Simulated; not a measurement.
# CO on a Si(110) slab cut from the Fd-3m phase: a line through a two-coordinate scan

One line of a two-coordinate grid on CO on a Si(110) slab cut from the Fd-3m phase (6 atoms of substrate and one adsorbate in a 1 × 1 cell): position of O7 along the second surface vector, from above Si5 is varied, at position of O7 along the first surface vector, from above Si5 = 0.167.

Computed with an electronic-structure code (DFT PBE+D3(BJ), scalar-relativistic, plane waves, PAW, unless a step's input says otherwise).

## (1) The starting structure

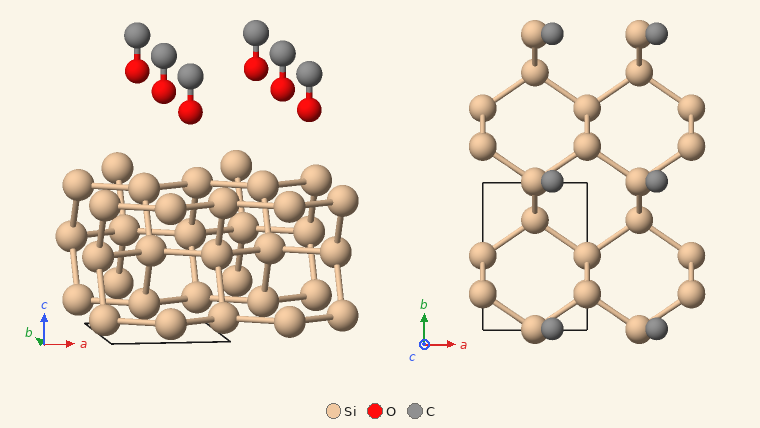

Start, viewed from the side (left, normal up) and from above (right); silicon light orange, oxygen red, carbon grey; 2×2 surface cells, with atoms on the cell's edges repeated; the outline under the slab is one cell, and the vacuum is left out.

As a file:

```cif
data_structure
_symmetry_space_group_name_H-M 'P 1'
_symmetry_Int_Tables_number 1
_cell_length_a 3.8333
_cell_length_b 5.4212
_cell_length_c 22.5378
_cell_angle_alpha 90.000
_cell_angle_beta 90.000
_cell_angle_gamma 90.000
_cell_volume 468.36
loop_
_atom_site_label
_atom_site_type_symbol
_atom_site_fract_x
_atom_site_fract_y
_atom_site_fract_z
_atom_site_occupancy
Si1 Si 0.50000 0.00000 0.17748 1
Si2 Si 0.00000 0.25000 0.17748 1
Si3 Si 0.00000 0.50388 0.26029 1
Si4 Si 0.50000 0.74612 0.26029 1
Si5 Si 0.50000 0.00860 0.34111 1
Si6 Si 0.00000 0.24140 0.34111 1
O1 O 0.66667 0.00860 0.47865 1
C1 C 0.66667 0.00860 0.52968 1
```

This is the geometry of the first run shown, built on a cell relaxed beforehand with the same method.

## (2) The scan

Atoms count from 1 in the order of the input.

CO (O end down) is moved over the surface cell at a fixed height above a rigid substrate; the origin of the map has the adsorbate above Si5; the height is held at 3.10 Å.

First coordinate, position of O7 along the first surface vector, from above Si5: 6 values from 0.000 to 0.833, periodic. Second coordinate, position of O7 along the second surface vector, from above Si5: 6 values from 0.000 to 0.833, periodic.

Nothing else is relaxed. Points are written as (first, second).

The two vectors of the plane (Å): (3.833, 0.000, 0.000); (0.000, 5.421, 0.000).

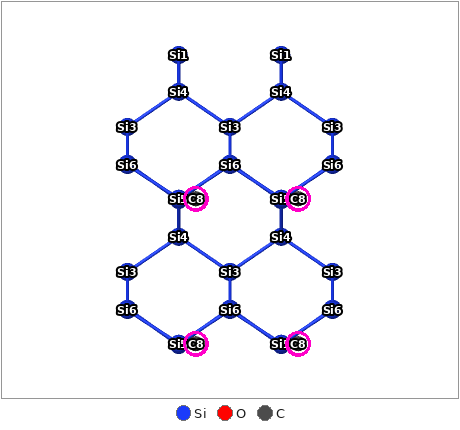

The geometry at (1/6, 0/6) of the map's two axes. Rings mark the moved atoms.

## (3) Grid point (1/6, 0/6) of the map's two axes

A dipole layer in the vacuum cancels the field that periodic copies would set up if the slab's two faces differ.

input.yaml

```yaml
crystal:
  lattice:
    - [3.8333442603, 0.0, 0.0]
    - [0.0, 5.4211674422, 0.0]
    - [0.0, 0.0, 22.5377548805]
  atoms:
    - { symbol: Si, position: [0.5, 0.0, 0.1774799673] }
    - { symbol: Si, position: [0.0, 0.25, 0.1774799673] }
    - { symbol: Si, position: [0.0, 0.5038841205, 0.2602884661] }
    - { symbol: Si, position: [0.5, 0.7461158795, 0.2602884661] }
    - { symbol: Si, position: [0.5, 0.0086034179, 0.3411056213] }
    - { symbol: Si, position: [0.0, 0.2413965821, 0.3411056213] }
    - { symbol: O, position: [0.6666666667, 0.0086034179, 0.478652596] }
    - { symbol: C, position: [0.6666666667, 0.0086034179, 0.5296780866] }
basis:
  ecutwfc: 420
kpoints:
  mp_grid: { grid: [7, 5, 1] }
hamiltonian:
  xc: pbe
  pseudopotentials: { kind: paw, paw: { folder: soft_1 } }
  dispersion: d3bj
scf:
  occupations: { method: gaussian, width: 0.05 }
output:
  forces: true
  eigenvalues: true
efield:
  axis: 3
  dipole_correction: true
  ramp_width: 0.04
```

The run is started by

```bash
$ dft run input.yaml --threads 1 --pin off --max-ram 3072MiB --backend cpu --events-out ev --progress --plain --runs-dir out
```

Standard output, shortened:

```text
Warning: RAYON_NUM_THREADS=1 ignored (pool sized by the plan → 1); use --threads N
[...]
Pseudopotentials: kind: paw
Pseudopotential: Si, paw, valence charge 4, recommended cutoff 420 eV (normal), <dir>
Pseudopotential: O, paw, valence charge 6, recommended cutoff 420 eV (normal), <dir>
Pseudopotential: C, paw, valence charge 4, recommended cutoff 420 eV (normal), <dir>
Functional definition: PBE
[...]
Crystal: 8 atoms, lattice volume = 468.362 Å³
Basis set: ecut = 420 eV, 9165 PW (Γ), exchange–correlation on 54×80×320 points (8 copies of the dense FFT grid, shifted against one another)
Bands: 25, of which v1, the nominal top of the filled ones, is band 17 counted from 1 (16 counted from 0)
Symmetry: 1 space group operations
Space group: P1 (ITA 1), of the structure as read, at distance tolerance 7.8e-5 Å
k-points: 18 of 35 (time reversal used)
[...]
SCF iter   1: F=—  HF=-4630.546952 eV  |F-HF|=—  |Δ(HF+E_count)|=         —  Δρ=3.54e-2  dr2=6.40e0  ethr=3.10e-3  p=-0.000 e·Å  D=-3.19e-8 V/Å  ΔV_dip=0.00 eV  dr2_dipole=9.42e-4  V_vac-E_F(+/−)=6.29/6.29 eV  ⟨swp⟩=11.7  Hψ=3627  notcnv=0  defer=3
[...]
SCF iter  11: F=-4628.889907 eV  HF=-4628.889907 eV  |F-HF|=9.96e-9  |Δ(HF+E_count)|=   1.09e-8  Δρ=1.27e-6  dr2=1.59e-8  ethr=2.94e-10  p=0.008 e·Å  D=3.03e-3 V/Å  ΔV_dip=-0.07 eV  dr2_dipole=9.55e-11  V_vac-E_F(+/−)=4.75/4.82 eV  ⟨swp⟩=16.6  Hψ=3008  notcnv=0
[...]
SCF converged after 11 iterations
Free energy (F): -4628.889907 eV
[...]
E sigma→0 (E₀):  -4628.886874 eV
Entropy (-TS):   -0.006067 eV (-0.758 meV/atom)
Fermi energy:    -1.471498 eV
Dipole field:    D = 0.003023 V/Å  (p = 0.007823 e·Å, saw-weighted, corrected)
Work function:   Φ+ = 4.7526 eV   Φ− = 4.8207 eV
Levels:          The Fermi level and band energies are counted from a zero that moves with the ramp; work functions are not
[...]
--- Forces (eV/Å), atoms counted from 1 ---
  atom   1  Si     0.00635337     0.55721179    -0.04958859
  atom   2  Si    -0.00813658    -0.56001292    -0.04778134
  atom   3  Si     0.00421858    -0.10619455    -0.00518301
  atom   4  Si    -0.00537113     0.08605144    -0.01045522
  atom   5  Si    -0.03102680    -0.01355248    -0.11234855
  atom   6  Si     0.01440696     0.04751664     0.05716271
  atom   7  O      0.02730551    -0.00796636     1.64030761
  atom   8  C     -0.00783941    -0.00308596    -1.47211421
[...]
--- Band table (eV; the first three rows and the last of 18) ---
  k-point 0: bands = ["-26.1881", "-12.9187", "-11.4526", "-10.9999", "-9.6029", "-8.8232", "-8.6609", "-8.5695", "-6.3582", "-6.0038", "-4.7813", "-4.6667", "-3.9924", "-2.7186", "-2.1810", "-1.9015", "-1.7951", "-1.2346", "-0.3105", "0.5186", "0.7465", "1.0392", "1.2491", "1.5997", "1.8109"]
[...]
```

Run time: 44 s. Hardware: 1 thread of Arm Neoverse N1, shared host; peak memory 0.56 GiB.

From the log: work function 4.75 eV (top face), 4.82 eV (bottom face); dipole along +c 0.008 e·Å per cell.

## (4) Point (1/6, 1/6) of the map's two axes

Edit input.yaml of step 3 so:

```diff
@@ -12,4 +12,4 @@
     - { symbol: Si, position: [0.0, 0.2413965821, 0.3411056213] }
-    - { symbol: O, position: [0.6666666667, 0.0086034179, 0.478652596] }
-    - { symbol: C, position: [0.6666666667, 0.0086034179, 0.5296780866] }
+    - { symbol: O, position: [0.6666666667, 0.1752700846, 0.478652596] }
+    - { symbol: C, position: [0.6666666667, 0.1752700846, 0.5296780866] }
 basis:
```

The run is started by

```bash
$ dft run input.yaml --threads 1 --pin off --max-ram 3072MiB --backend cpu --events-out ev --progress --plain --runs-dir out
```

Standard output, shortened:

```text
[...]
SCF converged after 11 iterations
Free energy (F): -4628.895657 eV
[...]
E sigma→0 (E₀):  -4628.892652 eV
Entropy (-TS):   -0.006011 eV (-0.751 meV/atom)
Fermi energy:    -1.493385 eV
Dipole field:    D = 0.000431 V/Å  (p = 0.001116 e·Å, saw-weighted, corrected)
Work function:   Φ+ = 4.8067 eV   Φ− = 4.8164 eV
Levels:          The Fermi level and band energies are counted from a zero that moves with the ramp; work functions are not
[...]
--- Forces (eV/Å), atoms counted from 1 ---
  atom   1  Si     0.00837970     0.55995371    -0.04833806
  atom   2  Si    -0.00768202    -0.56261736    -0.04413744
  atom   3  Si     0.00611483    -0.09539407    -0.01186499
  atom   4  Si    -0.00571611     0.09875112    -0.01103121
  atom   5  Si    -0.01746557    -0.05023724    -0.02627046
  atom   6  Si     0.02824627     0.02895145    -0.01430634
  atom   7  O     -0.01564750     0.02372504     1.61762297
  atom   8  C      0.00378037    -0.00321684    -1.46163881
[...]
--- Band table (eV; the first three rows and the last of 18) ---
  k-point 0: bands = ["-26.1554", "-12.9390", "-11.4298", "-11.0045", "-9.6206", "-8.7943", "-8.6308", "-8.5888", "-6.3219", "-6.0279", "-4.7976", "-4.6834", "-4.0121", "-2.7375", "-2.1977", "-1.9306", "-1.8162", "-1.2563", "-0.3300", "0.4752", "0.8027", "1.0305", "1.2715", "1.5820", "1.7905"]
[...]
```

Wall time 44 s (1 thread of Arm Neoverse N1, shared host); peak memory 0.55 GiB.

This gives work function 4.81 eV.

## (5) The run at (1/6, 2/6) of the map's two axes

Edit input.yaml of step 4 so:

```diff
@@ -12,4 +12,4 @@
     - { symbol: Si, position: [0.0, 0.2413965821, 0.3411056213] }
-    - { symbol: O, position: [0.6666666667, 0.1752700846, 0.478652596] }
-    - { symbol: C, position: [0.6666666667, 0.1752700846, 0.5296780866] }
+    - { symbol: O, position: [0.6666666667, 0.3419367512, 0.478652596] }
+    - { symbol: C, position: [0.6666666667, 0.3419367512, 0.5296780866] }
 basis:
@@ -27,2 +27,6 @@
   eigenvalues: true
+  write_density: true
+  write_potential: true
+  elf: true
+  volumetric_format: npy
 efield:
```

The run is started by

```bash
$ dft run input.yaml --threads 1 --pin off --max-ram 3072MiB --backend cpu --events-out ev --progress --plain --runs-dir out
```

Standard output, shortened:

```text
Warning: RAYON_NUM_THREADS=1 ignored (pool sized by the plan → 1); use --threads N
[...]
[... 5 set-up lines as earlier in the session ...]
[...]
Crystal: 8 atoms, lattice volume = 468.362 Å³
Basis set: ecut = 420 eV, 9165 PW (Γ), exchange–correlation on 54×80×320 points (8 copies of the dense FFT grid, shifted against one another)
Bands: 25, of which v1, the nominal top of the filled ones, is band 17 counted from 1 (16 counted from 0)
[... 2 set-up lines as earlier in the session ...]
k-points: 18 of 35 (time reversal used)
[...]
WARN: The output density's exchange-correlation potential varies sharply where the density is thin. Do not read a vacuum level from v_tot or v_xc, or from such a field of the output density. On a cell that repeats whose density bears no net charge and no dipole along the vacuum's axis use [...]
SCF converged after 11 iterations
Free energy (F): -4628.919620 eV
[...]
E sigma→0 (E₀):  -4628.916417 eV
Entropy (-TS):   -0.006407 eV (-0.801 meV/atom)
Fermi energy:    -1.544783 eV
Dipole field:    D = -0.003536 V/Å  (p = -0.009151 e·Å, saw-weighted, corrected)
Work function:   Φ+ = 4.9087 eV   Φ− = 4.8290 eV
Levels:          The Fermi level and band energies are counted from a zero that moves with the ramp; work functions are not
[...]
--- Forces (eV/Å), atoms counted from 1 ---
  atom   1  Si     0.00548384     0.55265371    -0.05668984
  atom   2  Si    -0.00377867    -0.55375528    -0.05034363
  atom   3  Si     0.00300151    -0.07980548    -0.00450754
  atom   4  Si    -0.00158964     0.09684155     0.00114840
  atom   5  Si    -0.00598167    -0.02883073     0.06110219
  atom   6  Si     0.02792823    -0.01496292    -0.01874656
  atom   7  O     -0.03305653     0.02954962     1.55973833
  atom   8  C      0.00803963    -0.00182019    -1.49167412
[...]
--- Band table (eV; the first three rows and the last of 18) ---
[... band rows left out ...]
[...]
```

Wall time 58 s (1 thread of Arm Neoverse N1, shared host); peak memory 0.56 GiB.

From the log: work function 4.91 eV (top face), 4.83 eV (bottom face); dipole along +c -0.009 e·Å per cell.

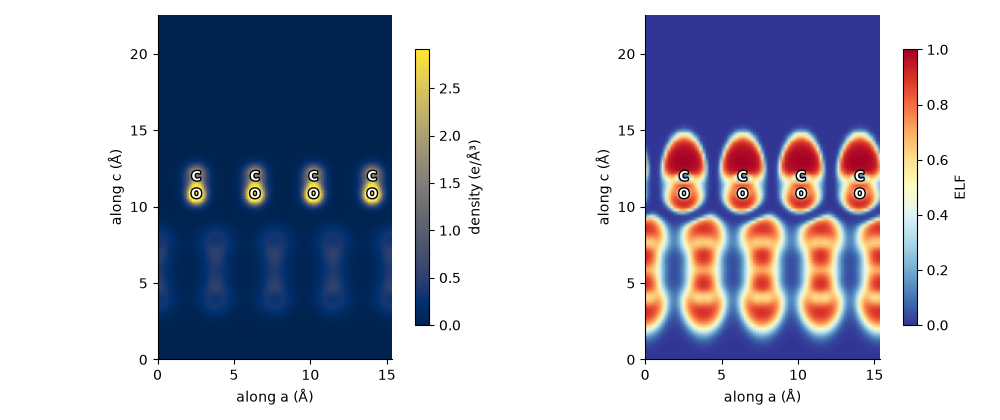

Density (left) and ELF (right) in a lattice plane of the grid's cell (edges 3.83 and 22.54 Å, at 0.342 of the third edge), which holds O and C. Only atoms in the plane are labelled; the density scale stops at 2.91 e/Å³. Both are smooth fields of the valence electrons: close to the nuclei they are not physical.

Maxima of ELF outside the ion cores: 1.00 beside C, off the lines to its neighbours, 0.8 Å from C; 0.95 on the Si–Si line, 1.1 Å from Si; 0.92 beside Si, off the lines to its neighbours, 1.1 Å from Si.

## (6) The run at (1/6, 3/6) of the map's two axes

Edit input.yaml of step 5 so:

```diff
@@ -12,4 +12,4 @@
     - { symbol: Si, position: [0.0, 0.2413965821, 0.3411056213] }
-    - { symbol: O, position: [0.6666666667, 0.3419367512, 0.478652596] }
-    - { symbol: C, position: [0.6666666667, 0.3419367512, 0.5296780866] }
+    - { symbol: O, position: [0.6666666667, 0.5086034179, 0.478652596] }
+    - { symbol: C, position: [0.6666666667, 0.5086034179, 0.5296780866] }
 basis:
```

The run is started by

```bash
$ dft run input.yaml --threads 1 --pin off --max-ram 3072MiB --backend cpu --events-out ev --progress --plain --runs-dir out
```

Standard output, shortened:

```text
Warning: RAYON_NUM_THREADS=1 ignored (pool sized by the plan → 1); use --threads N
[...]
[... 5 set-up lines as earlier in the session ...]
[...]
Crystal: 8 atoms, lattice volume = 468.362 Å³
Basis set: ecut = 420 eV, 9165 PW (Γ), exchange–correlation on 54×80×320 points (8 copies of the dense FFT grid, shifted against one another)
Bands: 25, of which v1, the nominal top of the filled ones, is band 17 counted from 1 (16 counted from 0)
[... 2 set-up lines as earlier in the session ...]
k-points: 18 of 35 (time reversal used)
[...]
WARN: The output density's exchange-correlation potential varies sharply where the density is thin. Do not read a vacuum level from v_tot or v_xc, or from such a field of the output density. On a cell that repeats whose density bears no net charge and no dipole along the vacuum's axis use [...]
SCF converged after 11 iterations
Free energy (F): -4628.938418 eV
[...]
E sigma→0 (E₀):  -4628.935019 eV
Entropy (-TS):   -0.006798 eV (-0.850 meV/atom)
Fermi energy:    -1.595717 eV
Dipole field:    D = -0.007935 V/Å  (p = -0.020539 e·Å, saw-weighted, corrected)
Work function:   Φ+ = 5.0156 eV   Φ− = 4.8368 eV
Levels:          The Fermi level and band energies are counted from a zero that moves with the ramp; work functions are not
[...]
--- Forces (eV/Å), atoms counted from 1 ---
  atom   1  Si     0.00236592     0.54925276    -0.06121344
  atom   2  Si    -0.00162873    -0.54963145    -0.05691678
  atom   3  Si     0.00051235    -0.07625790     0.00393879
  atom   4  Si     0.00043102     0.08546125     0.00563912
  atom   5  Si    -0.00398983     0.00109930     0.07696599
  atom   6  Si     0.01402576    -0.02087541     0.03553093
  atom   7  O     -0.01485942     0.01187349     1.51691100
  atom   8  C      0.00320442    -0.00104852    -1.52080784
[...]
--- Band table (eV; the first three rows and the last of 18) ---
[... band rows left out ...]
[...]
```

It took 58 s on 1 thread of Arm Neoverse N1, shared host; peak memory 0.56 GiB.

Read from this run: work function 5.02 eV (top face), 4.84 eV (bottom face); dipole along +c -0.021 e·Å per cell.

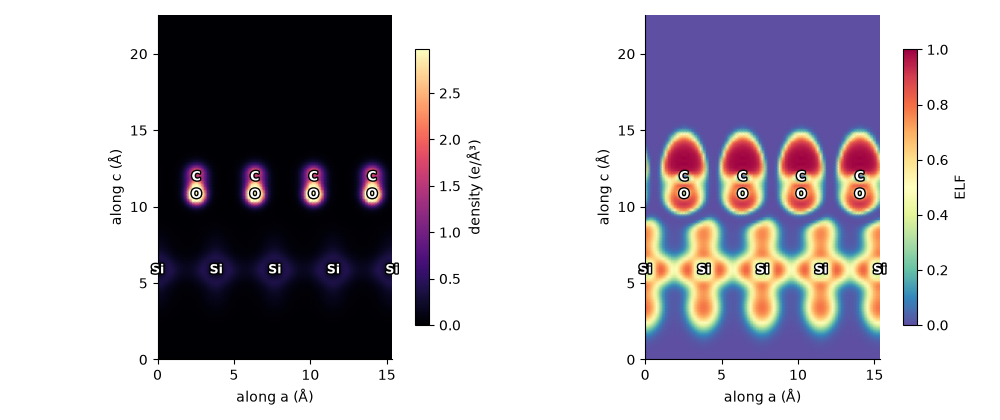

Density (left) and ELF (right) in a lattice plane of the grid's cell (edges 3.83 and 22.54 Å, at 0.504 of the third edge), which holds Si and O and C. Only atoms in the plane are labelled; the density scale stops at 2.97 e/Å³. Both are smooth fields of the valence electrons: close to the nuclei they are not physical.

Maxima of ELF outside the ion cores: 1.00 beside C, off the lines to its neighbours, 0.8 Å from C; 0.95 on the Si–Si line, 1.1 Å from Si; 0.92 beside O, off the lines to its neighbours, 0.6 Å from O.

## (7) Point (1/6, 4/6) of the map's two axes

Edit input.yaml of step 6 so:

```diff
@@ -12,4 +12,4 @@
     - { symbol: Si, position: [0.0, 0.2413965821, 0.3411056213] }
-    - { symbol: O, position: [0.6666666667, 0.5086034179, 0.478652596] }
-    - { symbol: C, position: [0.6666666667, 0.5086034179, 0.5296780866] }
+    - { symbol: O, position: [0.6666666667, 0.6752700846, 0.478652596] }
+    - { symbol: C, position: [0.6666666667, 0.6752700846, 0.5296780866] }
 basis:
@@ -27,6 +27,2 @@
   eigenvalues: true
-  write_density: true
-  write_potential: true
-  elf: true
-  volumetric_format: npy
 efield:
```

The run is started by

```bash
$ dft run input.yaml --threads 1 --pin off --max-ram 3072MiB --backend cpu --events-out ev --progress --plain --runs-dir out
```

Standard output, shortened:

```text
[...]
SCF converged after 11 iterations
Free energy (F): -4628.936973 eV
[...]
E sigma→0 (E₀):  -4628.933557 eV
Entropy (-TS):   -0.006833 eV (-0.854 meV/atom)
Fermi energy:    -1.594932 eV
Dipole field:    D = -0.007799 V/Å  (p = -0.020186 e·Å, saw-weighted, corrected)
Work function:   Φ+ = 5.0135 eV   Φ− = 4.8377 eV
Levels:          The Fermi level and band energies are counted from a zero that moves with the ramp; work functions are not
[...]
--- Forces (eV/Å), atoms counted from 1 ---
  atom   1  Si     0.00147410     0.54875039    -0.05987183
  atom   2  Si    -0.00181671    -0.54931774    -0.05931620
  atom   3  Si    -0.00047760    -0.08306397     0.00433405
  atom   4  Si    -0.00002692     0.07786805     0.00733624
  atom   5  Si    -0.00999481     0.02465057     0.03119344
  atom   6  Si     0.00533871    -0.00411111     0.07947641
  atom   7  O      0.00714220    -0.01776939     1.51980921
  atom   8  C     -0.00165140     0.00317749    -1.52291283
[...]
--- Band table (eV; the first three rows and the last of 18) ---
  k-point 0: bands = ["-26.0179", "-13.0169", "-11.2221", "-11.0920", "-9.7132", "-8.6868", "-8.6494", "-8.4862", "-6.1870", "-6.1052", "-4.9000", "-4.7842", "-4.0926", "-2.8150", "-2.3022", "-1.9990", "-1.8974", "-1.3150", "-0.4076", "0.4619", "0.8727", "1.0227", "1.3470", "1.4934", "1.6811"]
[...]
```

Wall time 43 s (1 thread of Arm Neoverse N1, shared host); peak memory 0.55 GiB.

From the log: work function 5.01 eV (top face), 4.84 eV (bottom face); dipole along +c -0.020 e·Å per cell.

## (8) Grid point (1/6, 5/6) of the map's two axes

Edit input.yaml of step 7 so:

```diff
@@ -12,4 +12,4 @@
     - { symbol: Si, position: [0.0, 0.2413965821, 0.3411056213] }
-    - { symbol: O, position: [0.6666666667, 0.6752700846, 0.478652596] }
-    - { symbol: C, position: [0.6666666667, 0.6752700846, 0.5296780866] }
+    - { symbol: O, position: [0.6666666667, 0.8419367512, 0.478652596] }
+    - { symbol: C, position: [0.6666666667, 0.8419367512, 0.5296780866] }
 basis:
```

The run is started by

```bash
$ dft run input.yaml --threads 1 --pin off --max-ram 3072MiB --backend cpu --events-out ev --progress --plain --runs-dir out
```

Standard output, shortened:

```text
[...]
SCF converged after 11 iterations
Free energy (F): -4628.913239 eV
[...]
E sigma→0 (E₀):  -4628.909985 eV
Entropy (-TS):   -0.006509 eV (-0.814 meV/atom)
Fermi energy:    -1.526137 eV
Dipole field:    D = -0.001316 V/Å  (p = -0.003407 e·Å, saw-weighted, corrected)
Work function:   Φ+ = 4.8629 eV   Φ− = 4.8332 eV
Levels:          The Fermi level and band energies are counted from a zero that moves with the ramp; work functions are not
[...]
--- Forces (eV/Å), atoms counted from 1 ---
  atom   1  Si     0.00270185     0.55017370    -0.05632147
  atom   2  Si    -0.00428571    -0.55152994    -0.05598611
  atom   3  Si     0.00033019    -0.09695649     0.00093797
  atom   4  Si    -0.00193412     0.07660876     0.00403233
  atom   5  Si    -0.02485645     0.03404586    -0.06719198
  atom   6  Si     0.00497843     0.02126809     0.09608351
  atom   7  O      0.03092956    -0.03930397     1.57919666
  atom   8  C     -0.00788490     0.00581655    -1.50073240
[...]
--- Band table (eV; the first three rows and the last of 18) ---
  k-point 0: bands = ["-26.1172", "-12.9590", "-11.3320", "-11.0574", "-9.6521", "-8.7545", "-8.6154", "-8.5855", "-6.2903", "-6.0414", "-4.8364", "-4.7199", "-4.0343", "-2.7587", "-2.2364", "-1.9332", "-1.8374", "-1.2649", "-0.3505", "0.5557", "0.7313", "1.0572", "1.2652", "1.5544", "1.7674"]
[...]
```

It took 45 s on 1 thread of Arm Neoverse N1, shared host; peak memory 0.55 GiB.

Read from this run: work function 4.86 eV (top face), 4.83 eV (bottom face).

## (9) The line in numbers

| position of O7 along the second surface vector, from above Si5 | step | energy (meV) | slope (meV per unit fraction) | work function of the top face (eV) | dipole moment (e·Å) |
| --- | --- | --- | --- | --- | --- |
| 0.000 | 3 | 48.5 | 60 | 4.75 | 0.008 |
| 0.167 | 4 | 42.8 | −111 | 4.81 | 0.001 |
| 0.333 | 5 | 18.8 | −150 | 4.91 | −0.009 |
| 0.500 | 6 | 0.0 | −59 | 5.02 | −0.021 |
| 0.667 | 7 | 1.4 | 79 | 5.01 | −0.020 |
| 0.833 | 8 | 25.2 | 182 | 4.86 | −0.003 |

Energies count from the lowest point of the line. Slopes come from the forces (and the stress, where the cell changes), not from differences of energies.

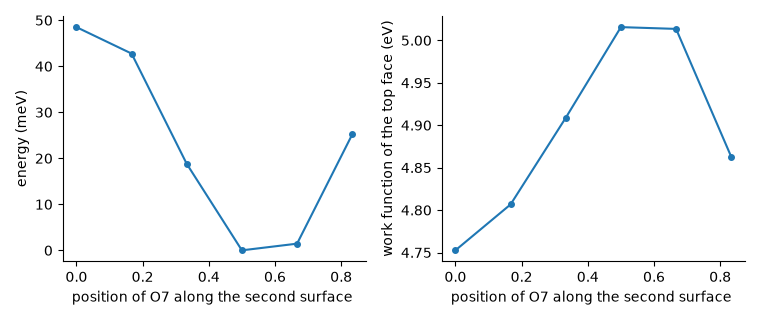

Energy and work function of the top face along the line.

**Reading.** The lowest point of the line is at 0.500. A fit to energies and slopes at the lowest point and its two neighbours puts the minimum at 0.5733, with a curvature of about 820 meV per (unit fraction)². The highest point computed, at 0.000, lies 48.5 meV above the lowest. This is one cut through a surface in two coordinates; the map's lowest point lies off it. The host is rigid and the atom is kept to this plane, so wells and barriers of the map are not those of diffusion. The final runs have no spin polarisation, so no magnetic state was tried and one may lie lower.
